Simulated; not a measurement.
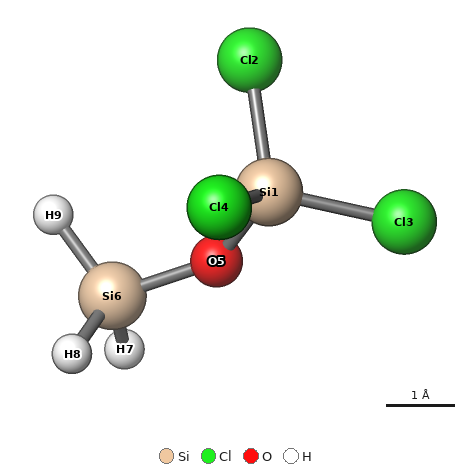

**Figure 1.** The input geometry (ball-and-stick view, seen at a tilt; atoms are numbered from 1 in the order of the input).

# Single-point calculation, with input and output: Si2H3Cl3O

The run: single-point calculation of Si2H3Cl3O ((Cl)3Si-O-SiH3), multiplicity 3. Method and program: UKS PBE-D4/def2-TZVP.

The geometry comes from this level: PBE-D4/def2-SVP.

The input:
```yaml
crystal:
  periodic: [false, false, false]
  atoms:
    - {symbol: Si, position_ang: [-0.859425, -1.086040, 0.601274]}
    - {symbol: Cl, position_ang: [-0.839733, -0.583693, 2.596077]}
    - {symbol: Cl, position_ang: [-0.715407, -3.120586, 0.404695]}
    - {symbol: Cl, position_ang: [-2.627601, -0.434532, -0.229508]}
    - {symbol: O, position_ang: [0.413131, -0.397090, -0.167261]}
    - {symbol: Si, position_ang: [1.021173, 1.092827, -0.688925]}
    - {symbol: H, position_ang: [2.451401, 0.867671, -1.070444]}
    - {symbol: H, position_ang: [0.230551, 1.567726, -1.873326]}
    - {symbol: H, position_ang: [0.925910, 2.093697, 0.427417]}
basis:
  gaussian: {orbitals: def2-TZVP, initial_orbitals: start.molden}
magnetization: {spin_polarized: true, initial_magnetization: 2}
hamiltonian: {xc: pbe, dispersion: d4}
scf: {omitted_lower_state_checks: [starts]}
output: {orbitals: {seedname: orbitals}}
```

Hardware: 2 CPU threads, shared host.

Run as:
```bash
dft run in.yaml --threads 2 --pin off --events-out ev --progress --plain --max-ram 31744MiB --backend cpu
```

What the program printed:
```
Functional definition: PBE
  name "PBE"
  cite "Perdew, Burke & Ernzerhof, Phys. Rev. Lett. 77, 3865 (1996) doi:10.1103/PhysRevLett.77.3865"
  parent pbe
  parameter kappa = 0.804
  parameter beta = 0.06672455060314922
  exchange = pbe_x(kappa = kappa, mu = beta*pi^2/3)
  correlation = pbe_c(beta = beta)
these checks for a lower state are left out or cut short: starts
1555 factors; their error is unknown
mean field evaluation 1: about -55396.1179 eV, gradient 1.2e1 eV
mean field evaluation 2: about -55396.2914 eV, gradient 3.3e-1 eV
mean field evaluation 4: about -55396.3268 eV, gradient 6.8e-1 eV
mean field evaluation 8: about -55396.4145 eV, gradient 5.1e-1 eV
mean field evaluation 16: about -55396.4187 eV, gradient 1.5e-5 eV
mean field -55396.41873544 eV, -2035.7808394864 hartree, gradient 1.3e-6 eV, S^2 2.001726; 0 other end points of the search recorded, 0 dependent functions left out
reference -55396.41878667 eV, -2035.7808413687 hartree; 46, 44 occupied and 188, 190 virtual orbitals, 1555 factors
Total energy: -55396.78016614 eV, -2035.7941218194 hartree
Checks for a lower state left out: starts
```

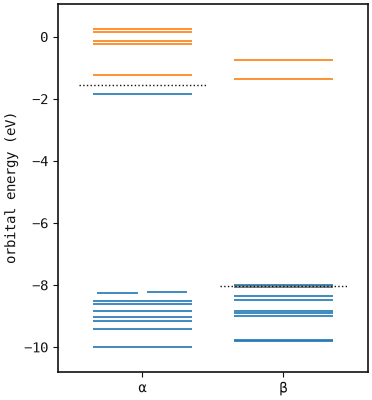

**Figure 2.** Orbital energies near the frontier for α and β spins; the dotted line parts filled from empty levels, and levels within 0.02 eV of each other stand side by side. α: highest filled −1.86 eV, lowest empty −1.22 eV, 0.64 eV apart; β: highest filled −8.01 eV, lowest empty −8.03 eV, −0.02 eV apart.

Key numbers:

| quantity | value |
| --- | --- |
| outcome | converged |
| total energy | −55396.7802 eV |
| mean-field energy | −55396.4188 eV |
| dispersion energy | −0.3614 eV |
| ⟨S²⟩ | 2.002 |
| SCF solution under orbital rotations | stable |
| HOMO (either spin) | −1.86 eV |
| LUMO (either spin) | −8.03 eV |
| wall time | 21 s (CPU time 40 s) |
| peak memory | 0.81 GiB |

Hardware: 2 threads of AMD EPYC 7R13. The machine was shared, and the program was a development build.
